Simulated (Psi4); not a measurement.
# HBS (hydrogen boron sulfide) at M06-2X/def2-TZVPPD

Aim: the energy change on altering one bond length of HBS (hydrogen boron sulfide) at M06-2X/def2-TZVPPD, from 2 runs. 

The calculation is run with Psi4 1.11.

**Experimental background.**

From NIST CCCBDB, for the gas: dipole moment 1.3 D.

The results are compared with them further down.

### Step 1. The structure to begin with

HBS has 3 atoms, charge 0, and is taken as a singlet. SMILES: `B=S`. The coordinates come from a PBE0-D4/def2-TZVP relaxation.

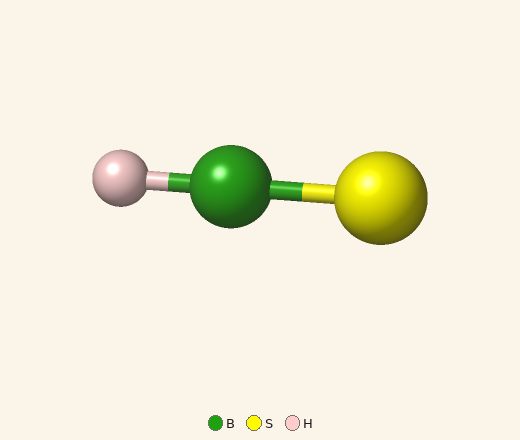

Viewed from a chosen angle; boron green, sulfur yellow, hydrogen pink.

### Step 2. The energy at M06-2X/def2-TZVPPD

bhs.in

```
memory 2.2 GB

molecule molecule1 {
  B     -0.038660    -0.014560     0.134750
  S      0.399170     0.147640    -1.393290
  H     -0.360510    -0.133080     1.258530
  symmetry c1
}

set basis def2-TZVPPD
set puream true
set e_convergence 1e-09
set d_convergence 1e-08
set scf_type pk
set dft_radial_points 99
set dft_spherical_points 590

result, w = energy('m06-2x', return_wfn=True)
oeprop(w, 'LOWDIN_CHARGES', 'MAYER_INDICES', 'WIBERG_LOWDIN_INDICES')
```

Command:

```sh
psi4 bhs.in bhs.out -n 1
```

bhs.out:

```text
[...]
  Running in c1 symmetry.
[...]
  Nuclear repulsion =   31.801084826958359
[...]
  Multiplicity = 1
[...]
  Nalpha       = 11
  Nbeta        = 11
[...]
    Number of basis functions: 105
[...]
   @RKS iter   1:  -423.59054884527757   -4.68161e-01   3.72125e-03 ADIIS/DIIS
[...]
   @RKS iter  10:  -423.64194571577190   -7.38964e-13   9.04121e-10 DIIS
[...]
    Orbital Energies [Eh]
    ---------------------
    Doubly Occupied:
       1A    -89.896676     2A     -8.258429     3A     -7.105138
       4A     -6.175675     5A     -6.175377     6A     -6.175377
       7A     -0.813660     8A     -0.552946     9A     -0.439224
      10A     -0.353642    11A     -0.353642
[...]
  @RKS Final Energy:  -423.64194571577190
   => Energetics <=
    Nuclear Repulsion Energy =             31.8010848269583590
    One-Electron Energy =                -646.7199557067257274
    Two-Electron Energy =                 205.5526525495058650
    DFT Exchange-Correlation Energy =     -14.2757273855103382
    Empirical Dispersion Energy =           0.0000000000000000
    VV10 Nonlocal Energy =                  0.0000000000000000
    Total Energy =                       -423.6419457157718398
[...]
 Multipole Moments:
 ------------------------------------------------------------------------------------
     Multipole            Electronic (a.u.)      Nuclear  (a.u.)        Total (a.u.)
 ------------------------------------------------------------------------------------
 L = 1.  Multiply by 2.5417464519 to convert [e a0] to [Debye]
 Dipole X            :          0.4857790           -1.0652455           -0.5794665
 Dipole Y            :          0.0497154           -0.1098397           -0.0601243
 Dipole Z            :         -0.0000000            0.0000000           -0.0000000
 Magnitude           :                                                    0.5825773
[...]
```

Wall time 11 s (1 thread of Intel Xeon 6975P-C (Granite Rapids), shared host); peak memory 1 GiB.

### Step 3. The distorted shape: energy and forces at M06-2X/def2-TZVPPD

bhs.xyz

```xyz
3
BHS
B      0.009618     0.003218    -0.033820
S      0.447448     0.165418    -1.561860
H     -0.360510    -0.133080     1.258530
```

bhs.py

```python
import psi4

psi4.set_memory('2200 MB')
psi4.set_num_threads(1)
psi4.set_output_file('run.log', False)

with open('bhs.xyz') as f:
    atoms = ''.join(f.readlines()[2:])
geom = psi4.geometry('0 1\n' + atoms + 'symmetry c1\nno_reorient\nno_com')

options = {'basis': 'def2-TZVPPD', 'reference': 'rks', 'puream': True, 'e_convergence': 1e-09, 'd_convergence': 1e-08, 'scf_type': 'pk', 'dft_radial_points': 99, 'dft_spherical_points': 590}
psi4.set_options(options)

e, wfn = psi4.gradient('m06-2x', return_wfn=True)
psi4.oeprop(wfn, 'MULLIKEN_CHARGES', 'DIPOLE', 'WIBERG_LOWDIN_INDICES', title='M06-2X')
print('gradient / Eh bohr^-1')
print(e.np.round(6))
print(f'energy = {wfn.energy():.10f} Eh')
for k, v in sorted(psi4.core.scalar_variables().items()):
    print(f'{k:45s} {v:18.10f}')
```

Command:

```sh
python bhs.py
```

run.log:

```text
[...]
  Running in c1 symmetry.
[...]
  Nuclear repulsion =   31.324854810120016
[...]
  Multiplicity = 1
[...]
  Nalpha       = 11
  Nbeta        = 11
[...]
    Number of basis functions: 105
[...]
   @RKS iter   1:  -423.57957850415704   -4.80064e-01   3.70697e-03 DIIS/ADIIS
[...]
   @RKS iter  10:  -423.62935983165539   -3.97904e-13   1.19157e-09 DIIS
[...]
    Orbital Energies [Eh]
    ---------------------
    Doubly Occupied:
       1A    -89.898844     2A     -8.260569     3A     -7.119662
       4A     -6.177863     5A     -6.177463     6A     -6.177463
       7A     -0.815842     8A     -0.523481     9A     -0.433577
      10A     -0.355319    11A     -0.355319
[...]
  @RKS Final Energy:  -423.62935983165539
   => Energetics <=
    Nuclear Repulsion Energy =             31.3248548101200157
    One-Electron Energy =                -645.7695025351106324
    Two-Electron Energy =                 205.0693913280808260
    DFT Exchange-Correlation Energy =     -14.2541034347455859
    Empirical Dispersion Energy =           0.0000000000000000
    VV10 Nonlocal Energy =                  0.0000000000000000
    Total Energy =                       -423.6293598316553926
[...]
  -Total Gradient:
     Atom            X                  Y                   Z
    ------   -----------------  -----------------  -----------------
       1        0.016306226415     0.005969558152    -0.056960649946
       2        0.001107193756     0.000425217261    -0.003853290940
       3       -0.017388261230    -0.006385412665     0.060726165935
[...]
 Multipole Moments:
 ------------------------------------------------------------------------------------
     Multipole            Electronic (a.u.)      Nuclear  (a.u.)        Total (a.u.)
 ------------------------------------------------------------------------------------
 L = 1.  Multiply by 2.5417464519 to convert [e a0] to [Debye]
 Dipole X            :        -13.0907773           12.9384786           -0.1522987
 Dipole Y            :         -4.8368231            4.7804364           -0.0563867
 Dipole Z            :         45.6966299          -45.1650780            0.5315519
 Magnitude           :                                                    0.5558073
[...]
  Mulliken Charges: (a.u.)
   Center  Symbol    Alpha    Beta     Spin     Total
       1     B     2.38181  2.38181  0.00000  0.23637
       2     S     8.12652  8.12652  0.00000 -0.25304
       3     H     0.49166  0.49166  0.00000  0.01667
   Total alpha = 11.00000, Total beta = 11.00000, Total charge = -0.00000
  Wiberg Bond Indices using Orthogonal Lowdin Orbitals:
[...]
```

The script printed:

```text
gradient / Eh bohr^-1
[[ 0.016306  0.00597  -0.056961]
 [ 0.001107  0.000425 -0.003853]
 [-0.017388 -0.006385  0.060726]]
energy = -423.6293598317 Eh
CURRENT ENERGY                                   -423.6293598317
CURRENT REFERENCE ENERGY                         -423.6293598317
DD SOLVATION ENERGY                                 0.0000000000
DFT FUNCTIONAL TOTAL ENERGY                      -423.6293598317
DFT TOTAL ENERGY                                 -423.6293598317
DFT VV10 ENERGY                                     0.0000000000
DFT XC ENERGY                                     -14.2541034347
GRID ELECTRONS ALPHA                               10.9999999776
GRID ELECTRONS BETA                                10.9999999776
GRID ELECTRONS TOTAL                               21.9999999551
NUCLEAR REPULSION ENERGY                           31.3248548101
ONE-ELECTRON ENERGY                              -645.7695025351
PCM POLARIZATION ENERGY                             0.0000000000
PE ENERGY                                           0.0000000000
SCF ITERATION ENERGY                             -423.6293598317
SCF ITERATIONS                                     10.0000000000
SCF TOTAL ENERGY                                 -423.6293598317
TWO-ELECTRON ENERGY                               205.0693913281
XC GRID RADIAL POINTS                              99.0000000000
XC GRID SPHERICAL POINTS                          590.0000000000
XC GRID TOTAL POINTS                           171039.0000000000
```

It took 15 s on 1 thread of Intel Xeon 6975P-C (Granite Rapids), shared host; peak memory 1 GiB.

### Step 4. Summary of results

At M06-2X/def2-TZVPPD:

| quantity | value |
| --- | --- |
| first shape: total energy | -423.64195 Eh |
| first shape: dipole moment | 1.48 D |
| first shape: HOMO energy | -9.62 eV |
| first shape: LUMO energy | -0.38 eV |
| first shape: HOMO–LUMO gap | 9.25 eV |
| distorted shape: total energy | -423.62936 Eh |
| distorted shape: dipole moment | 1.41 D |
| distorted shape: HOMO energy | -9.67 eV |
| distorted shape: LUMO energy | -0.39 eV |
| distorted shape: HOMO–LUMO gap | 9.28 eV |
| distorted shape: largest force on an atom | 3.265 eV/Å |
| energy change with the B1–H3 bond stretched from 1.175 to 1.351 Å | 0.342 eV |

In words: With the B1–H3 bond stretched from 1.175 to 1.351 Å the energy rises by 0.34 eV (33.0 kJ/mol). The first shape isn't relaxed at this level, so the change isn't measured from a minimum. Experiment gives 1.30 D for the dipole moment (NIST CCCBDB), so the computed value is 0.18 D (14 %) too high. Mulliken charges (distorted shape) run from -0.25 on S2 to +0.24 on B1; in a basis this large or diffuse they mean little.
